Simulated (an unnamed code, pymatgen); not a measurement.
# Lattice constants of Cs₃Bi₂Br₉: measured and computed

Cs₃Bi₂Br₉ in the trigonal space group P3̄m1, with a = 7.972 Å and c = 9.867 Å, as measured (Acta Crystallographica B 33, 2961 (1977)). The cell and the atoms were relaxed at zero pressure with four functionals in the unnamed code.

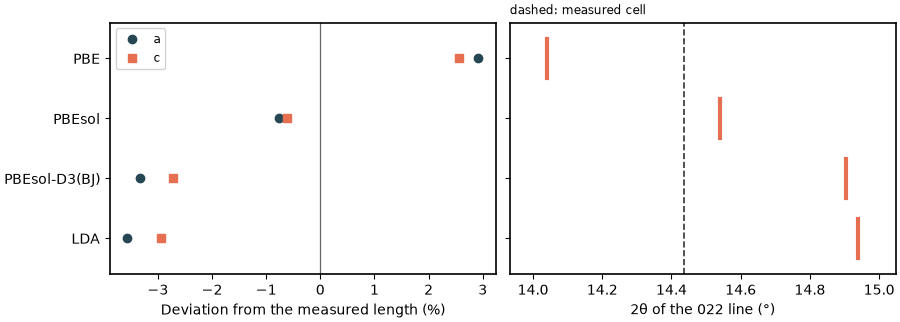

PBEsol comes closest to the measured volume (−2.1 %); LDA gives the smallest cell (−9.7 %) and PBE the largest (+8.6 %). LDA, PBEsol and PBE follow in their usual order: LDA binds most strongly, PBE least. The dispersion correction in PBEsol-D3(BJ) makes the cell's volume 7.1 % smaller than with PBEsol alone. In a powder pattern that matters: with Mo Kα radiation (0.7107 Å) the (022) line stands at 14.44° for the measured cell and between 14.04° and 14.94° for the computed ones. The computed cells leave out thermal expansion and zero-point motion, which usually make a real cell slightly larger; the temperature of the measurement isn't recorded.

| functional | a (Å) | c (Å) | volume (%) |
| --- | --- | --- | --- |
| measured | 7.972 | 9.867 |  |
| LDA | 7.688 | 9.577 | −9.7 |
| PBEsol-D3(BJ) | 7.707 | 9.599 | −9.1 |
| PBEsol | 7.912 | 9.806 | −2.1 |
| PBE | 8.205 | 10.119 | +8.6 |

Wall times of the underlying runs (Cs3Bi2Br9), all on 4 threads of Intel Xeon Platinum 8559C (Emerald Rapids), shared host:

| program | run | level | atoms | k-mesh | cutoff | wall time |
| --- | --- | --- | --- | --- | --- | --- |
| pymatgen | X-ray powder pattern | – | – | – | – | 1.4 s |
| unnamed code | cell relaxation | PBEsol | 14 | 4×4×3 | 420 eV | 19 s |
| unnamed code | cell relaxation | PBEsol-D3(BJ) | 14 | 4×4×3 | 420 eV | 17 s |
| unnamed code | cell relaxation | LDA | 14 | 4×4×3 | 420 eV | 16 s |
| unnamed code | cell relaxation | PBE | 14 | 4×4×3 | 420 eV | 21 s |
